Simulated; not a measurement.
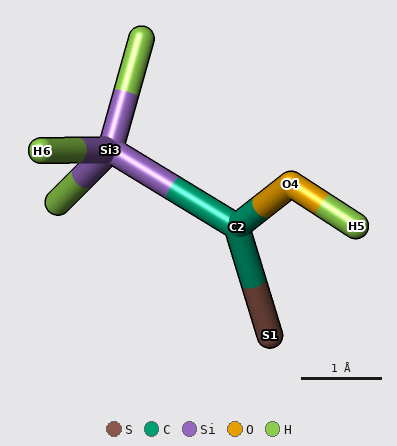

Fig. 1: The input geometry (stick view, seen at a tilt; atoms are numbered from 1 in the order of the input).

# Geometry relaxation of CH4OSSi

CH4OSSi, computed with RKS PBE0-D4/def2-TZVP.

Figures and captions count atoms from 1; the log counts them from 0 in places.

Input:
```yaml
crystal:
  periodic: [false, false, false]
  atoms:
    - {symbol: S, position_ang: [1.679123, -0.077099, -0.539435]}
    - {symbol: C, position_ang: [0.116825, -0.024915, -0.029535]}
    - {symbol: Si, position_ang: [-0.590196, -1.349364, 1.146664]}
    - {symbol: O, position_ang: [-0.760507, 0.893154, -0.360269]}
    - {symbol: H, position_ang: [-0.361632, 1.564439, -0.965174]}
    - {symbol: H, position_ang: [-1.010341, -0.663141, 2.393230]}
    - {symbol: H, position_ang: [0.463369, -2.350829, 1.411137]}
    - {symbol: H, position_ang: [-1.768484, -1.961847, 0.485217]}
basis:
  gaussian: {orbitals: def2-TZVP}
hamiltonian: {xc: pbe0, dispersion: d4}
relax: {f_tol: 0.005, max_steps: 200}
```

Launched with:
```bash
dft run in.yaml --threads 4 --pin off --events-out ev --progress --plain --max-ram 9574MiB
```

Output:
```
Functional definition: PBE0
  name "PBE0"
  cite "Adamo & Barone, J. Chem. Phys. 110, 6158 (1999) doi:10.1063/1.478522"
  cite "Perdew, Burke & Ernzerhof, Phys. Rev. Lett. 77, 3865 (1996) doi:10.1103/PhysRevLett.77.3865"
  parent pbe
  parameter a = 0.25
  parameter kappa = 0.804
  parameter beta = 0.06672455060314922
  exchange = (1 - a)*pbe_x(kappa = kappa, mu = beta*pi^2/3) + a*exact_x
  correlation = pbe_c(beta = beta)
1046 factors; their error is unknown
mean field evaluation 1: about -21849.2531 eV, gradient 4.3e1 eV
mean field evaluation 2: about -21841.3478 eV, gradient 7.4e1 eV
mean field evaluation 4: about -21852.8127 eV, gradient 3.3e0 eV
mean field evaluation 8: about -21852.9005 eV, gradient 3.1e-1 eV
mean field evaluation 16: about -21852.9005 eV, gradient 2.3e-5 eV
mean field -21852.90054591 eV, -803.0792826342 hartree, gradient 2.3e-5 eV, S^2 0.000000; 0 other end points of the search recorded, 0 dependent functions left out
the calculation of the forces begins
reference -21852.90057586 eV, -803.0792837347 hartree; 24, 24 occupied and 136, 136 virtual orbitals, 1046 factors
relax step   1: F+E_penalty+E_count = -21853.05154748 eV  Δ(F+E_penalty+E_count) = +0.000e0 eV  max|allowed force component| = 1.033e0 eV/Å  Δτ_max = 0.0000 Å  (28 SCF iters, accepted)
these checks for a lower state are left out or cut short: starts, cluster_reference, orbital_swaps, neighbouring_geometries, increment
1046 factors; their error is unknown
mean field -21852.92146751 eV, -803.0800514889 hartree, gradient 2.5e-5 eV, S^2 0.000000; 0 other end points of the search recorded, 0 dependent functions left out
the calculation of the forces begins
reference -21852.92149744 eV, -803.0800525888 hartree; 24, 24 occupied and 136, 136 virtual orbitals, 1046 factors
relax step   2: F+E_penalty+E_count = -21853.07235488 eV  Δ(F+E_penalty+E_count) = -2.081e-2 eV  max|allowed force component| = 6.262e-1 eV/Å  Δτ_max = 0.0234 Å  (33 SCF iters, accepted)
these checks for a lower state are left out or cut short: starts, cluster_reference, orbital_swaps, neighbouring_geometries, increment
1046 factors; their error is unknown
mean field -21852.93011335 eV, -803.0803692174 hartree, gradient 2.6e-5 eV, S^2 0.000000; 0 other end points of the search recorded, 0 dependent functions left out
the calculation of the forces begins
reference -21852.93014325 eV, -803.0803703164 hartree; 24, 24 occupied and 136, 136 virtual orbitals, 1046 factors
relax step   3: F+E_penalty+E_count = -21853.08112244 eV  Δ(F+E_penalty+E_count) = -8.768e-3 eV  max|allowed force component| = 7.123e-2 eV/Å  Δτ_max = 0.0256 Å  (32 SCF iters, accepted)
these checks for a lower state are left out or cut short: starts, cluster_reference, orbital_swaps, neighbouring_geometries, increment
1046 factors; their error is unknown
mean field evaluation 32: about -21852.8689 eV, gradient 1.5e-3 eV
mean field -21852.93051918 eV, -803.0803841316 hartree, gradient 2.6e-5 eV, S^2 0.000000; 0 other end points of the search recorded, 0 dependent functions left out
the calculation of the forces begins
reference -21852.93054908 eV, -803.0803852304 hartree; 24, 24 occupied and 136, 136 virtual orbitals, 1046 factors
relax step   4: F+E_penalty+E_count = -21853.08142991 eV  Δ(F+E_penalty+E_count) = -3.075e-4 eV  max|allowed force component| = 4.057e-2 eV/Å  Δτ_max = 0.0094 Å  (33 SCF iters, accepted)
these checks for a lower state are left out or cut short: starts, cluster_reference, orbital_swaps, neighbouring_geometries, increment
1046 factors; their error is unknown
mean field -21852.93063917 eV, -803.0803885410 hartree, gradient 2.6e-5 eV, S^2 0.000000; 0 other end points of the search recorded, 0 dependent functions left out
the calculation of the forces begins
reference -21852.93066907 eV, -803.0803896398 hartree; 24, 24 occupied and 136, 136 virtual orbitals, 1046 factors
relax step   5: F+E_penalty+E_count = -21853.08156645 eV  Δ(F+E_penalty+E_count) = -1.365e-4 eV  max|allowed force component| = 5.160e-3 eV/Å  Δτ_max = 0.0037 Å  (34 SCF iters, accepted)
these checks for a lower state are left out or cut short: starts, cluster_reference, orbital_swaps, neighbouring_geometries, increment
1046 factors; their error is unknown
mean field -21852.93064855 eV, -803.0803888859 hartree, gradient 2.6e-5 eV, S^2 0.000000; 0 other end points of the search recorded, 0 dependent functions left out
the calculation of the forces begins
reference -21852.93067845 eV, -803.0803899847 hartree; 24, 24 occupied and 136, 136 virtual orbitals, 1046 factors
relax step   6: F+E_penalty+E_count = -21853.08157221 eV  Δ(F+E_penalty+E_count) = -5.762e-6 eV  max|allowed force component| = 2.354e-3 eV/Å  Δτ_max = 0.0017 Å  (33 SCF iters, accepted)
1046 factors; their error is unknown
mean field evaluation 64: about -21852.8690 eV, gradient 1.1e-1 eV
```

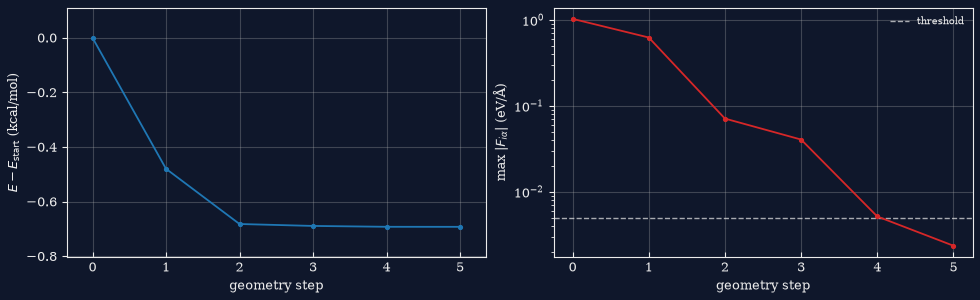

Fig. 2: Progress of the relaxation, step by step (the first geometry is step 0 here and step 1 in the log).

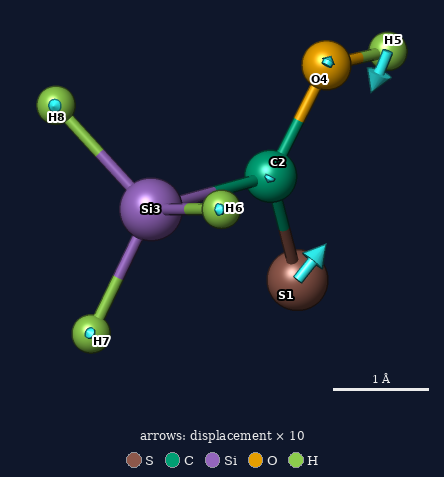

Fig. 3: The starting structure with the displacements as teal arrows, magnified 10 times (ball-and-stick view, seen at a tilt). The two geometries are laid on each other by the best rigid fit. The energy falls by 0.69 kcal/mol in 5 geometry steps. Largest force component: 1 eV/Å at the start, 0.0024 eV/Å at the end. The largest moves after the best rigid fit, 0.050 Å, are those of S1 and H5. By element the largest moves are S 0.050 Å, H 0.050 Å, O 0.012 Å, C 0.008 Å, Si 0.002 Å. Among the contacts that change: S1–C2 1.644 → 1.624 Å, C2–O4 1.312 → 1.331 Å, O4–H5 0.988 → 0.973 Å, C2–Si3 1.907 → 1.902 Å. Among the angles that change: C2–O4–H5 111.1° → 107.8°, S1–C2–Si3 121.4° → 123.6°, S1–C2–O4 125.4° → 123.4°. (Atoms are counted from 1 in the order of the input.)

```
mean field -21852.93064855 eV, -803.0803888859 hartree, gradient 2.6e-5 eV, S^2 0.000000; 1 other end points of the search recorded, 0 dependent functions left out
the calculation of the forces begins
reference -21852.93067845 eV, -803.0803899847 hartree; 24, 24 occupied and 136, 136 virtual orbitals, 1046 factors
Total energy: -21853.08160211 eV, -803.0859363269 hartree
Atom 0 at     1.657291    -0.035552    -0.556758 Å, force     0.000193    -0.000486     0.000344 eV/Å
Atom 1 at     0.122268    -0.030512    -0.027562 Å, force     0.002276    -0.000293    -0.000522 eV/Å
Atom 2 at    -0.590135    -1.347424     1.145133 Å, force     0.000412    -0.001035     0.000777 eV/Å
Atom 3 at    -0.766420     0.901171    -0.366254 Å, force    -0.002354     0.000894    -0.000018 eV/Å
Atom 4 at    -0.323377     1.533541    -0.958418 Å, force     0.000097     0.000588    -0.000506 eV/Å
Atom 5 at    -1.014420    -0.670933     2.397154 Å, force    -0.000095    -0.000011     0.000107 eV/Å
Atom 6 at     0.456448    -2.354688     1.413890 Å, force    -0.000524     0.000182    -0.000153 eV/Å
Atom 7 at    -1.773498    -1.965206     0.494651 Å, force    -0.000006     0.000161    -0.000031 eV/Å
Dipole moment:    -0.257172     0.090891     0.026160 e Å
```

Trajectory as extended XYZ (Å, eV, eV/Å), 6 frames, from step=1 to step=6:
```
8
Properties=species:S:1:pos:R:3:forces:R:3 step=1 energy=-21853.05155
S     1.6791   -0.0771   -0.5394   -0.7046   0.1764   0.1248
C     0.1168   -0.0249   -0.0295    1.0327  -0.5830   0.0428
Si   -0.5902   -1.3494    1.1467    0.0833   0.1010  -0.0993
O    -0.7605    0.8932   -0.3603   -0.2419   0.9338  -0.5635
H    -0.3616    1.5644   -0.9652   -0.0753  -0.5761   0.4260
H    -1.0103   -0.6631    2.3932   -0.0301  -0.0203   0.0348
H     0.4634   -2.3508    1.4111   -0.0280  -0.0020   0.0109
H    -1.7685   -1.9618    0.4852   -0.0361  -0.0298   0.0235
8
Properties=species:S:1:pos:R:3:forces:R:3 step=2 energy=-21853.07236
S     1.6703   -0.0577   -0.5490   -0.3863   0.0835   0.0758
C     0.1198   -0.0247   -0.0313    0.6262  -0.3434   0.0247
Si   -0.5881   -1.3467    1.1440   -0.0085   0.0329  -0.0217
O    -0.7588    0.9004   -0.3663   -0.2778   0.4426  -0.2120
H    -0.3447    1.5539   -0.9636    0.0396  -0.2271   0.1437
H    -1.0166   -0.6739    2.3965    0.0037   0.0087   0.0050
H     0.4582   -2.3534    1.4143    0.0064   0.0050  -0.0059
H    -1.7719   -1.9674    0.4973   -0.0033  -0.0021  -0.0096
8
Properties=species:S:1:pos:R:3:forces:R:3 step=3 energy=-21853.08112
S     1.6548   -0.0446   -0.5528    0.0551   0.0110  -0.0197
C     0.1207   -0.0302   -0.0250   -0.0243   0.0134  -0.0259
Si   -0.5913   -1.3481    1.1460   -0.0056   0.0243  -0.0055
O    -0.7643    0.9036   -0.3668   -0.0712  -0.0299   0.0538
H    -0.3260    1.5367   -0.9598    0.0538   0.0061  -0.0231
H    -1.0141   -0.6695    2.3982   -0.0060  -0.0181  -0.0057
H     0.4611   -2.3501    1.4103   -0.0087  -0.0096   0.0096
H    -1.7727   -1.9673    0.4917    0.0069   0.0029   0.0166
8
Properties=species:S:1:pos:R:3:forces:R:3 step=4 energy=-21853.08143
S     1.6573   -0.0365   -0.5568    0.0032  -0.0082  -0.0121
C     0.1212   -0.0323   -0.0313    0.0014   0.0406   0.0308
Si   -0.5900   -1.3466    1.1449   -0.0141  -0.0215  -0.0033
O    -0.7655    0.9029   -0.3667   -0.0110  -0.0261   0.0012
H    -0.3223    1.5359   -0.9575    0.0099   0.0051  -0.0061
H    -1.0164   -0.6730    2.3980    0.0069   0.0102  -0.0074
H     0.4571   -2.3529    1.4144    0.0029  -0.0006  -0.0009
H    -1.7733   -1.9671    0.4968    0.0009   0.0005  -0.0022
8
Properties=species:S:1:pos:R:3:forces:R:3 step=5 energy=-21853.08157
S     1.6572   -0.0366   -0.5575    0.0017   0.0029  -0.0010
C     0.1224   -0.0308   -0.0281   -0.0052  -0.0041   0.0034
Si   -0.5902   -1.3472    1.1450    0.0013  -0.0025   0.0004
O    -0.7665    0.9010   -0.3663    0.0036   0.0039   0.0009
H    -0.3232    1.5344   -0.9570   -0.0010   0.0000  -0.0036
H    -1.0151   -0.6706    2.3967    0.0001   0.0008   0.0001
H     0.4567   -2.3539    1.4143    0.0002  -0.0013   0.0007
H    -1.7731   -1.9659    0.4947   -0.0006   0.0004  -0.0008
8
Properties=species:S:1:pos:R:3:forces:R:3 step=6 energy=-21853.08157
S     1.6573   -0.0356   -0.5568    0.0002  -0.0005   0.0003
C     0.1223   -0.0305   -0.0276    0.0023  -0.0003  -0.0005
Si   -0.5901   -1.3474    1.1451    0.0004  -0.0010   0.0008
O    -0.7664    0.9012   -0.3663   -0.0024   0.0009   0.0000
H    -0.3234    1.5335   -0.9584    0.0001   0.0006  -0.0005
H    -1.0144   -0.6709    2.3972   -0.0001   0.0000   0.0001
H     0.4564   -2.3547    1.4139   -0.0005   0.0002  -0.0002
H    -1.7735   -1.9652    0.4947    0.0000   0.0002   0.0000
```

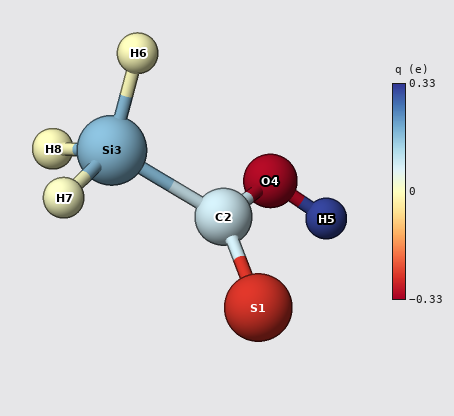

Fig. 4: Mulliken charges, as the colour of each atom (ball-and-stick view, seen at a tilt; atoms are numbered from 1 in the order of the input). By element: S −0.26, C +0.09, Si +0.17, O −0.31 and H 0.00 to +0.31 e.

Results in brief:

```csv
quantity,value
outcome,converged
total energy,−21853.0816 eV
mean-field energy,−21852.9307 eV
dispersion energy,−0.1509 eV
SCF solution under orbital rotations,stable
largest force (length of the vector) at the end,0.003 eV/Å
dipole moment,1.32 D
hardware,"4 threads of Arm Neoverse V1, 23 GiB of memory available, shared host"
wall time,16 s (CPU time 56 s)
peak memory,0.49 GiB
```
